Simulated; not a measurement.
# NiI2: parallel and opposed starts

Does NiI2 prefer parallel or opposed moments?

Main program and level: unnamed code; PBEsol with U = 6 eV on Ni d; plane-wave spin-polarised DFT, collinear, default PAW files, self-consistent single point.

The database entry behind the starting cell differs from later determinations by our own check (c about 0.7 % short), so it need not match the best structure at ambient conditions.

## Step 1: Set-up

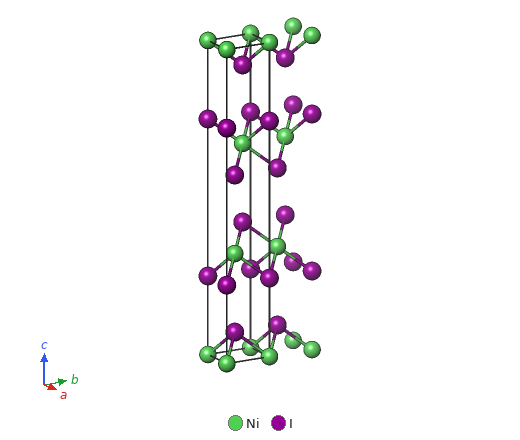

The cell as given, slightly off an axis (nickel green, iodine purple). 1×2×1 cells are drawn. This picture shows the conventional cell, with its axes. Bonds to atoms that aren't drawn are left out. Some periodic images of atoms are drawn too.

## Step 2: Order 1, typed as ferro +

A self-consistent run from these starting moments shows which magnetic state they lead to.

All moments start parallel, the simplest order.

Contents of input.yaml:

```yaml
crystal:
  lattice:
    - [1.9515, 1.1266990503, 6.5566666667]
    - [-1.9515, 1.1266990503, 6.5566666667]
    - [0.0, -2.2533981006, 6.5566666667]
  atoms:
    - { symbol: Ni, position: [0.0, 0.0, 0.0], spin: 2.0 }
    - { symbol: I, position: [0.25, 0.25, 0.25] }
    - { symbol: I, position: [0.75, 0.75, 0.75] }
magnetization:
  spin_polarized: true
kpoints:
  mp_grid: { grid: [10, 10, 10] }
hamiltonian:
  xc: pbesol
  hubbard: { sites: [{ species: Ni, l: d, u_eff: 6.0 }] }
scf:
  occupations: { method: fermi_dirac, width: 0.02 }
checkpoint:
  write: ground.run
  compress: false
  write_wavefunctions: false
  write_every: 100000
```

Command:

```console
> dft run input.yaml --threads 4 --pin off --max-ram 8192MiB --backend cpu --events-out ev --progress --plain --runs-dir out
```

Numbers of over 12 decimals in the logs are rounded to 6 here.

The log of the run:

```text
basis.fft_grid_basis auto: the FFT boxes are laid along the combinations [[1, 0, -1], [0, 1, -1], [0, 0, 1]] of the cell's own vectors, 3.903, 3.903 and 6.933 Å long. The dense box has 27×27×48 points. Along the cell's own vectors, as sized, it would have 48×48×48, 3.16 times as many. Of the 12 symmetry operations that the crystal satisfies within crystal.symmetry.tolerance (time reversal apart; of a slab, those that [...]
Ni: projections on atomic orbitals take those of the free atom [Ne] 3s2 3p6 3d8 4s2, of charge +0.00 (hamiltonian.pseudopotentials.projection_atoms); the dataset's partial waves leave at most 1.6e-6 of an orbital's norm unspanned inside its sphere
I: projections on atomic orbitals take those of the free atom [Kr] 4d10 5s2 5p5, of charge +0.00 (hamiltonian.pseudopotentials.projection_atoms); the dataset's partial waves leave at most 9.4e-6 of an orbital's norm unspanned inside its sphere
Engine: dft, aarch64-unknown-linux-gnu
Pseudopotentials: kind: paw
Pseudopotential: Ni, paw, valence charge 18, recommended cutoff 420 eV (normal), Ni.paw
Pseudopotential: I, paw, valence charge 17, recommended cutoff 420 eV (normal), I.paw
Functional definition: PBEsol
  exchange = pbesol_x
  correlation = pbesol_c
Crystal: 3 atoms, lattice volume = 86.499 Å³
Basis set: ecut = 420 eV, 1737 PW (Γ), FFT grids on a1−a3, a2−a3, a3
Bands: 33, of which v1, the nominal top of the filled ones, is band 26 counted from 1 (25 counted from 0)
Symmetry: 12 space group operations
Space group: R-3m (ITA 166), of the structure as read, at distance tolerance 4.4e-5 Å
Magnetic group: BNS 166.97 (UNI 1327), of the structure as read, at distance tolerance 4.4e-5 Å
k-points: 116 of 1000
Non-local potential: Ni, projectors of the file, l = 0: 3, l = 1: 2, l = 2: 3, l = 3: 1
Non-local potential: I, projectors of the file, l = 0: 2, l = 1: 2, l = 2: 2, l = 3: 2
PAW form: soft (Blöchl's): semilocal exchange-correlation on the pseudo side does not see the compensation charge
PAW frozen core: Ni, regenerated for the run's functional, and the local potential with it (the file was generated under x = pbe(κ = 0.804, μ = 0.219515), c = pbe(β = 0.066725))
PAW frozen core: I, regenerated for the run's functional, and the local potential with it (the file was generated under x = pbe(κ = 0.804, μ = 0.219515), c = pbe(β = 0.066725))
PAW one-centre angular grid: Ni, 590 points (default); XC on 64 Gauss nodes
PAW one-centre angular grid: I, 590 points (default); XC on 64 Gauss nodes
Initial density: superposition of atomic densities (chi_scale 0.1, normalization cell, long waves kept (reshape's long-wave potential 0.11 eV rms))
Starting moments: Σ|m| = 2 μB on 1 of 3 sites
Initial wavefunctions: pseudopotential atomic-orbital guess
Functional: x = pbesol(κ = 0.804, μ = 0.123457), c = pbesol(β = 0.046)
SCF iter   1: F=—  HF=-20673.978357 eV  |F-HF|=—  |Δ(HF+E_count)|=         —  Δρ=2.02e-1 (↑2.68e-2 ↓2.02e-1)  dr2=4.84e1  dr2_m=6.67e0  M=0.305 μB ∫|m|=0.332 μB  β_m=0.30  ethr=3.10e-3  ⟨swp⟩=7.7  Hψ=34749  notcnv=0
preconditioner: auto → Kerker (q_TF=auto, 2.506 Å⁻¹)  [metal: Δε(μ)=0.010 eV  Ē_g=11.707 eV  σ=0.020 eV  W_gap=0.12  n_scr=28 (ndim 8)  ℏωp=19.6 eV  f_vac=0.046  D(μ)=3.19/eV (n_scr^D=28)]
spin=Collinear: Kerker preconditioning applied to the charge; magnetization (m = ρ↑ − ρ↓) channel mixes plain (no charge-response kernel on spin).
SCF iter   2: F=—  HF=-20668.348371 eV  |F-HF|=—  |Δ(HF+E_count)|=    5.63e0  Δρ=5.63e-2 (↑3.53e-2 ↓5.63e-2)  dr2=7.50e0  dr2_m=1.27e0  M=0.968 μB ∫|m|=1.017 μB  β_m=0.30  ethr=3.10e-3  ⟨swp⟩=3.3  Hψ=20238  notcnv=0  defer=289
SCF iter   3: F=—  HF=-20667.497816 eV  |F-HF|=—  |Δ(HF+E_count)|=   8.51e-1  Δρ=2.47e-2 (↑2.29e-2 ↓2.47e-2)  dr2=2.47e0  dr2_m=2.36e-1  M=1.384 μB ∫|m|=1.421 μB  β_m=0.30  ethr=3.10e-3  ⟨swp⟩=3.2  Hψ=11355  notcnv=0  defer=313
SCF iter   4: F=—  HF=-20667.184389 eV  |F-HF|=—  |Δ(HF+E_count)|=   3.13e-1  Δρ=2.24e-2 (↑8.65e-3 ↓2.24e-2)  dr2=3.02e-1  dr2_m=1.59e-1  M=1.860 μB ∫|m|=1.884 μB  β_m=1.00  ethr=3.10e-3  ⟨swp⟩=3.1  Hψ=16815  notcnv=0  defer=331
SCF iter   5: F=—  HF=-20667.537237 eV  |F-HF|=—  |Δ(HF+E_count)|=   3.53e-1  Δρ=2.18e-2 (↑3.99e-3 ↓2.18e-2)  dr2=4.99e-1  dr2_m=8.30e-2  M=2.000 μB ∫|m|=2.049 μB  β_m=1.00  ethr=5.82e-4  ⟨swp⟩=3.1  Hψ=13260  notcnv=0  defer=341
SCF iter   6: F=—  HF=-20667.850552 eV  |F-HF|=—  |Δ(HF+E_count)|=   3.13e-1  Δρ=5.49e-2 (↑1.11e-2 ↓5.49e-2)  dr2=3.50e0  dr2_m=3.96e-1  M=1.759 μB ∫|m|=1.812 μB  β_m=0.30  ethr=5.82e-4  ⟨swp⟩=4.8  Hψ=17269  notcnv=0  defer=360
SCF iter   7: F=—  HF=-20667.719401 eV  |F-HF|=—  |Δ(HF+E_count)|=   1.31e-1  Δρ=1.29e-2 (↑5.01e-3 ↓1.29e-2)  dr2=1.38e-1  dr2_m=5.53e-2  M=2.000 μB ∫|m|=2.051 μB  β_m=1.00  ethr=5.82e-4  ⟨swp⟩=3.2  Hψ=14076  notcnv=0  defer=367
SCF iter   8: F=—  HF=-20667.859763 eV  |F-HF|=—  |Δ(HF+E_count)|=   1.40e-1  Δρ=4.24e-3 (↑1.89e-3 ↓4.24e-3)  dr2=4.21e-2  dr2_m=1.23e-3  M=2.000 μB ∫|m|=2.047 μB  β_m=1.00  ethr=2.65e-4  ⟨swp⟩=2.6  Hψ=12420  notcnv=0  defer=379
SCF iter   9: F=—  HF=-20667.974204 eV  |F-HF|=—  |Δ(HF+E_count)|=   1.14e-1  Δρ=6.92e-3 (↑1.79e-3 ↓6.92e-3)  dr2=7.09e-2  dr2_m=5.65e-3  M=2.000 μB ∫|m|=2.046 μB  β_m=1.00  ethr=8.09e-5  ⟨swp⟩=2.1  Hψ=10938  notcnv=0  defer=388
SCF iter  10: F=—  HF=-20668.036622 eV  |F-HF|=—  |Δ(HF+E_count)|=   6.24e-2  Δρ=6.46e-3 (↑2.95e-3 ↓6.46e-3)  dr2=6.71e-2  dr2_m=2.47e-3  M=2.000 μB ∫|m|=2.044 μB  β_m=1.00  ethr=8.09e-5  ⟨swp⟩=2.9  Hψ=12125  notcnv=0  defer=393
[...]
spin-set hold released at iteration 15 (site moments contracting): the magnetisation degrees of freedom join the quasi-Newton model from the next iteration; the mixer history was flushed
[...]
SCF iter  24: F=-20668.162256 eV  HF=-20668.162256 eV  |F-HF|=1.53e-10  |Δ(HF+E_count)|=   3.74e-8  Δρ=1.87e-6 (↑1.13e-6 ↓1.87e-6)  dr2=3.82e-9  dr2_m=1.31e-9  M=2.000 μB ∫|m|=2.041 μB  β_m=0.99  ethr=1.92e-10  ⟨swp⟩=1.9  Hψ=18350  notcnv=0
iter 25 met the thresholds in force, and the SCF goes on: an eigenvalue changes by 0.17 meV, over its tolerance of 0.06 meV (output.eigenvalues, Limitations)
SCF iter  25: F=-20668.162256 eV  HF=-20668.162256 eV  |F-HF|=1.49e-9  |Δ(HF+E_count)|=   1.92e-9  Δρ=9.81e-7 (↑4.41e-7 ↓9.81e-7)  dr2=2.03e-9  dr2_m=8.46e-11  M=2.000 μB ∫|m|=2.041 μB  β_m=1.00  ethr=7.34e-12  ⟨swp⟩=1.2  Hψ=18759  notcnv=0
Mixer restart at iter 25: flushing history
SCF iter  26: F=-20668.162256 eV  HF=-20668.162256 eV  |F-HF|=5.92e-8  |Δ(HF+E_count)|=   8.58e-9  Δρ=6.15e-6 (↑1.96e-6 ↓6.15e-6)  dr2=6.36e-8  dr2_m=3.71e-9  M=2.000 μB ∫|m|=2.041 μB  ethr=3.91e-12  ⟨swp⟩=1.2  Hψ=22763  notcnv=0
SCF 1 converged in 26 iterations: F = -20668.162256 eV  dr2 = 6.36e-8
  greatest PAW one-centre occupation: 1.002 electrons in one spin orbital (limit 2), on the Ni atom at site 0 (counted from 0), in its partial waves of l = 1
Symmetry: 6 space group operations
k-points: 172 of 1000
Initial density: read from a saved state, or passed on in memory by an earlier SCF of this step, an earlier step, the calling program or the single point that the run made first
Starting moments: Σ|m| = 2 μB on 1 of 3 sites; this step starts from the density that it was given
Initial wavefunctions: those read from a saved state, or passed on in memory by an earlier step or the calling program
iter 1 solved again at ethr=1.22e-10 eV; its pass at ethr=1.92e-6 eV (dr2=6.36e-8 eV) is discarded
SCF iter   1: F=—  HF=-20668.162256 eV  |F-HF|=—  |Δ(HF+E_count)|=         —  Δρ=6.15e-6 (↑1.96e-6 ↓6.15e-6)  dr2=6.36e-8  dr2_m=3.71e-9  M=2.000 μB ∫|m|=2.041 μB  ethr=1.22e-10  ⟨swp⟩=1.0  Hψ=62447  notcnv=0
preconditioner: auto → Resta (q_TF=auto, 2.506 Å⁻¹)  ε∞=4.3  [insulator: Δε(μ)=0.926 eV  Ē_g=10.808 eV  σ=0.020 eV  W_gap=1.00  n_scr=28 (ndim 8)  ℏωp=19.6 eV  f_vac=0.059  D(μ)=0.00/eV (n_scr^D=0)  ε∞_Penn≈4.3]
spin=Collinear: Resta preconditioning applied to the charge; magnetization (m = ρ↑ − ρ↓) channel mixes plain (no charge-response kernel on spin).
SCF iter   2: F=—  HF=-20668.160361 eV  |F-HF|=—  |Δ(HF+E_count)|=   1.90e-3  Δρ=3.22e-3 (↑8.79e-4 ↓3.22e-3)  dr2=1.53e-2  dr2_m=1.13e-3  M=2.000 μB ∫|m|=2.039 μB  ethr=1.92e-6  ⟨swp⟩=1.3  Hψ=51268  notcnv=0
SCF iter   3: F=—  HF=-20668.162333 eV  |F-HF|=—  |Δ(HF+E_count)|=   1.97e-3  Δρ=8.09e-4 (↑1.63e-4 ↓8.09e-4)  dr2=6.45e-4  dr2_m=9.66e-5  M=2.000 μB ∫|m|=2.040 μB  ethr=1.92e-6  ⟨swp⟩=1.1  Hψ=29876  notcnv=0
SCF iter   4: F=—  HF=-20668.162253 eV  |F-HF|=—  |Δ(HF+E_count)|=   8.04e-5  Δρ=1.38e-4 (↑5.08e-5 ↓1.38e-4)  dr2=2.23e-5  dr2_m=1.70e-6  M=2.000 μB ∫|m|=2.041 μB  ethr=1.86e-6  ⟨swp⟩=1.0  Hψ=24424  notcnv=0
an SCF along what the orbitals of the run's state read of its open shells (or to have them read: on a GPU, or by another smearing), with 6 of the crystal's symmetry operations given up (172 k-points in place of 116), reached no lower state that the run goes on to. This is no proof of a minimum
SCF converged after 26 iterations
an eigenvalue changed by more than its tolerance at an iteration that met the thresholds in force, so the SCF went on 2 times, its first undamped step at iteration 25: the last check found none over its tolerance
Magnetization: 2.0000 μB (27.0000 up, 25.0000 down)
Absolute magnetization: 2.0401 μB (∫|ρ↑−ρ↓|, with the PAW one-centre terms)
Spin contamination: 0.0034 ħ² per cell (⟨S²⟩ above its minimum at these occupations)
Per-site moments (μB) at R_I (Å): [(1.511115, 1.149438), (0.156762, 1.149438), (0.156762, 1.149438)]
Free energy (F): -20668.162256 eV
Harris-Foulkes:  -20668.162256 eV  (|F-HF|=5.92e-8)
Internal energy: -20668.162256 eV  (E = F + TS)
E sigma→0 (E₀):  -20668.162256 eV
Fermi energy:    8.442810 eV
--- Per-component energies (eV) ---
  E_band       = -1185.886264
  E_kinetic    = 654.534894
  E_local      = -9027.767472  (includes V_loc(G=0)·N_el)
  E_nonlocal   = 465.755714
  E_hartree    = 4234.388524
  E_xc         = -335.340192
  E_vxc        = -361.585227  (∫ρ·V_xc dr)
  E_hubbard    = 1.256414  (on-site DFT+U / exact-exchange correction)
  E_vhub       = -22.969256  (the Hubbard potential's part of the band-sum identity)
  E_paw        = -11071.534494  (= ΣΔE_a)
  E_vpaw       = -1362.653824  (= ΣTr[D̂ρ^β])
  E_aug_tail   = 0.000489  (compensation charges beyond the density's cutoff)
  E_ewald      = -5590.477706
  E_core_change = 1.021573  (= ΣΔE_core)
  E_smearing   = -0.000000  (= −TS)
  E_closure    = -0.000000  (closes the sum)
  Σ components = -20668.162256   (vs F -20668.162256, Δ=0.00e0)
Occupation matrices written to <dir>
```

It took 55 s on 4 threads of Arm Neoverse V2, shared host; peak memory 2.3 GiB.

Site moment by atom:

```csv
atom,site moment (μB)
Ni1,1.51
I2,0.16
I3,0.16
```

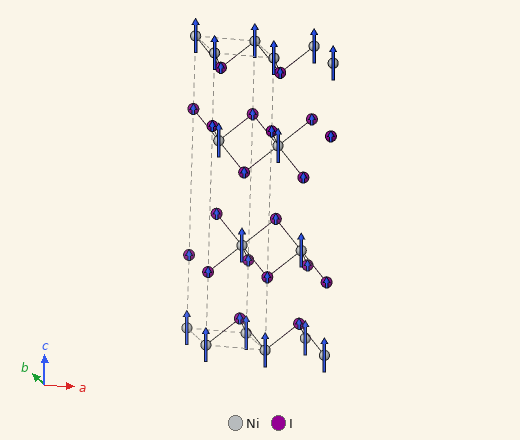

Site moment as arrows, the longest 1.51 μB. Up and down stand for the sign. Arrows give size and sign along the axis of quantisation, drawn up and down the page. Each arrow also spans its atom, so small moments look longer than they are. Bonds to atoms that aren't drawn are left out. 2×1×1 conventional cells are drawn. Some periodic images of atoms are drawn too.

The run ends ferromagnetic, with moments up to 1.51 μB.

(Part 1 of 2 ends here.)

[Logs and program files are shortened in this print: banners, set-up blocks, solver, clock and traceback lines can be left out without a mark of their own.]

[Logs are printed without paths, hosts, clocks, repeated set-up lines and the standing remarks that a program may print on its own settings, such as how far it seeks lower states.]

[Hosts, paths, dates, database ids (printed as entryN), source tags and the programs' standing remarks are cut or masked in the printed files.]

[Where a cell is said to come from a database of computed structures, the database is the Materials Project.]
